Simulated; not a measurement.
# Rh on the Al site in MgAl₂C₂: how the atoms around it move

Rh on the Al site in MgAl₂C₂, a crystal with space group P3̄m1: charge state −1, in a supercell of 90 atoms whose total spin moment was set to 3 μB. The atoms were relaxed with PBEsol.

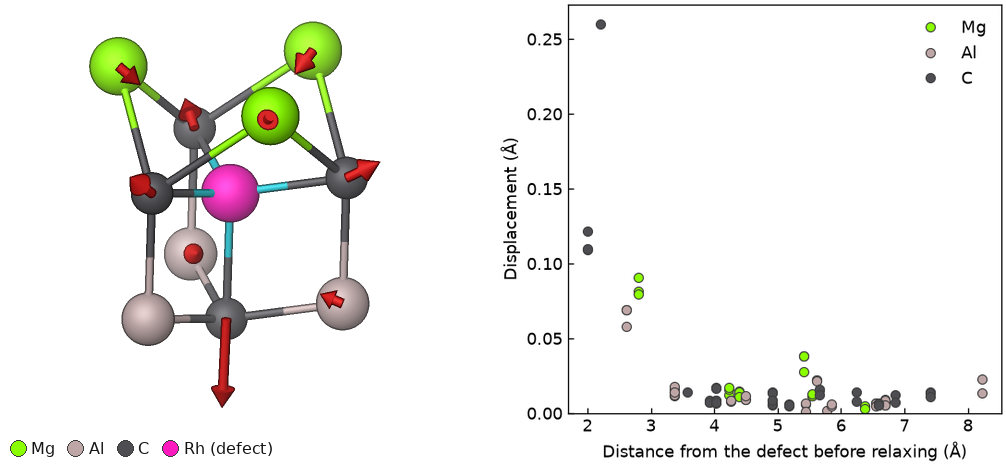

Left: the surroundings of the defect before relaxing, with arrows 6 times as long as the displacements. Right: how far each other atom moves.

The nearest neighbours of the Rh atom are four C. Their distance from it grows from 2.05 to 2.20 Å on average. Three Al from farther out come as near as that, 2.52 Å away. The largest displacement of another atom is 0.26 Å; beyond 5.1 Å, half the shortest distance between a defect and its periodic image, no atom moves by more than 0.04 Å.

The run (relaxation of atoms, PBEsol, spin-polarised, Mg18Al35RhC36, 90 atoms, charge -1, k-mesh 1×1×1, cutoff 420 eV) took 2.8 min on 4 threads of Arm Neoverse V2, shared host.
